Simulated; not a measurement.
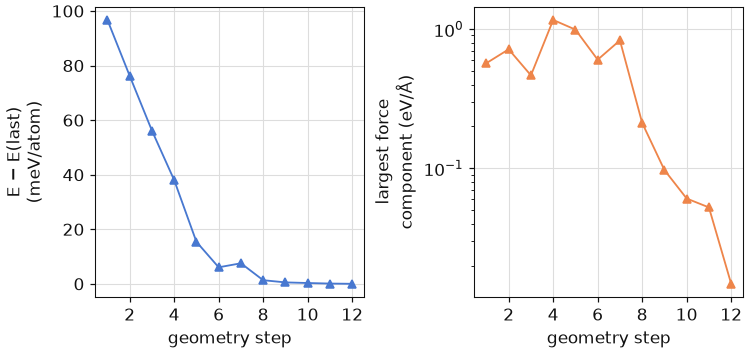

History of a geometry optimisation. Only the atoms move.

Ac4Se11 (defect cell, 15 atoms in the cell); the program, DFT PBE, scalar-relativistic, plane waves, PAW; cutoff 600 eV, 3×3×3 k-mesh, Gaussian smearing of 0.05 eV.

> How did it end, and what did it gain?

The optimisation met its thresholds at geometry 12, counting the start as the first. The energy fell by about 97 meV/atom from the first step to the last. Step 7 went uphill and was rejected by the line search. The largest force component goes from about 0.57 eV/Å at the start to 0.015 eV/Å at the end, with a peak of 1.2 eV/Å at step 4.

> By which step was nine tenths of the energy gained?

By step 6 of 12.

Run time: the PBE relaxation behind this (15 atoms in its input) took 4.5 min (wall time) on 8 threads of Arm Neoverse V2. The host was shared, and the program was a development build.
